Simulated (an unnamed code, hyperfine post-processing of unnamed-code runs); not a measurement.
# Reading the 7Li spectrum of Li2FeP2O7

Calculated values: DFT, PBEsol+U, plane-wave PAW, default files (PAW set soft_2), collinear spin, scalar-relativistic (unnamed code), contact and point-dipole shifts scaled to 298 K with Θ = 0 K (a pure Curie law); spin-only moments, above the ordering temperature.

```cif
data_structure
_symmetry_space_group_name_H-M 'P 1'
_symmetry_Int_Tables_number 1
_cell_length_a 7.7900
_cell_length_b 5.0865
_cell_length_c 7.8967
_cell_angle_alpha 90.000
_cell_angle_beta 90.719
_cell_angle_gamma 90.000
_cell_volume 312.87
loop_
_atom_site_label
_atom_site_type_symbol
_atom_site_fract_x
_atom_site_fract_y
_atom_site_fract_z
_atom_site_occupancy
Fe1 Fe 0.00000 0.95094 0.00000 1
Fe2 Fe 0.50000 0.04598 0.50000 1
P3 P 0.87083 0.08785 0.64950 1
P4 P 0.62992 0.91229 0.15078 1
P5 P 0.37008 0.91229 0.84922 1
P6 P 0.12917 0.08785 0.35050 1
O7 O 0.95371 0.21525 0.80850 1
O8 O 0.79928 0.76901 0.10602 1
O9 O 0.70189 0.23373 0.60274 1
O10 O 0.54920 0.78473 0.30897 1
O11 O 0.45080 0.78473 0.69103 1
O12 O 0.29811 0.23373 0.39726 1
O13 O 0.20072 0.76901 0.89398 1
O14 O 0.04629 0.21525 0.19150 1
O15 O 0.84967 0.79522 0.66455 1
O16 O 0.64837 0.20535 0.16513 1
O17 O 0.35163 0.20535 0.83487 1
O18 O 0.15033 0.79522 0.33545 1
O19 O 0.50000 0.82773 0.00000 1
O20 O 0.00000 0.16799 0.50000 1
Li21 Li 0.83703 0.42609 0.20397 1
Li22 Li 0.66148 0.57415 0.70204 1
Li23 Li 0.33852 0.57415 0.29796 1
Li24 Li 0.16297 0.42609 0.79603 1
```

7Li MAS at 4.7 T (77.8 MHz), 40 kHz, 298 K; contact and dipolar shift alone, no orbital or quadrupolar part; lines under 1.5 % of the strongest are left out. Lines of the NMR spectrum (strongest = 100):

```
position (ppm)  intensity
       -1526.2        2.0
       -1516.3        1.7
       -1011.9         14
       -1002.0         13
        -497.6         26
        -487.7         25
          16.7         95
          26.5        100
         531.0         49
         540.8         47
        1045.3        5.0
        1055.1        4.4
```

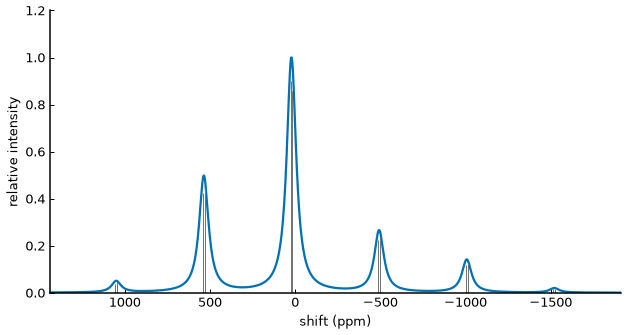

The NMR spectrum, broadened with Lorentzians of width 64 ppm; bars mark the lines.

Q: Find the isotropic shifts among the lines and assign them to the Li sites.

Sidebands are spaced by 514 ppm (the spinning rate over the resonance of 77.8 MHz). An isotropic line need not be the tallest: it is the area-weighted centre of its own family of sidebands, and the one that stays put when the rate is changed. Isotropic shifts: 27 ppm for atom 21 and the 1 atom equivalent to it (2 Fe through links of 105° (1) and 118° (1)), reduced anisotropy -1078 ppm; 17 ppm for atom 22 and the 1 atom equivalent to it (2 Fe through links of 103° (1) and 117° (1)), reduced anisotropy -1116 ppm. The families' total areas stand as 1:1; where areas are equal the match rests on the calculation.

Measured cost: 80 s on 4 threads of Arm Neoverse V2, shared host (unnamed code, SCF and fields at the nuclei, PBEsol+U, spin-polarised, Li2FeP2O7, 24 atoms, k-mesh 3×5×3, cutoff 420 eV).

[Logs are printed without paths, hosts, clocks, repeated set-up lines and the standing remarks that a program may print on its own settings, such as how far it seeks lower states.]

[Hosts, paths, dates, database ids (printed as entryN), source tags and the programs' standing remarks are cut or masked in the printed files.]
